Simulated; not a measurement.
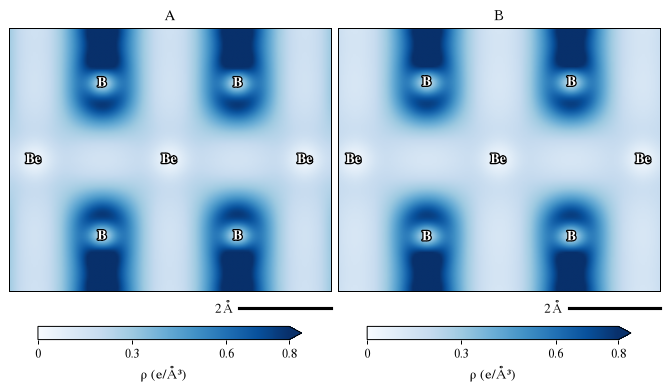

BeB₂. The valence charge density (pseudo) of two cells that differ in size and shape, on the (110) plane of each (indices in the axes of the calculation cell), at one length scale and on one colour scale: B has 7.9 Å³ an atom and A 7.2.

Method: DFT LDA+D3(BJ), scalar-relativistic, plane waves, PAW.

The density is the valence pseudo-density of a PAW calculation; it isn't the true density close to the nuclei.

Question: What does the compression do to the bonding and the properties?

Answer: From the larger cell to the smaller, Be–B goes from 2.32 to 2.24 Å, and the density at its midpoint from 0.28 to 0.31 e/Å³; the pressure goes from −21 to −12 GPa.

Timing: of two timed runs behind this (LDA+D3(BJ) single point; inputs of 3 atoms), the shorter took 7 s of wall time and the longer 7.5 s, on one thread of Arm Neoverse N1. The hosts were shared, and the program was a development build.
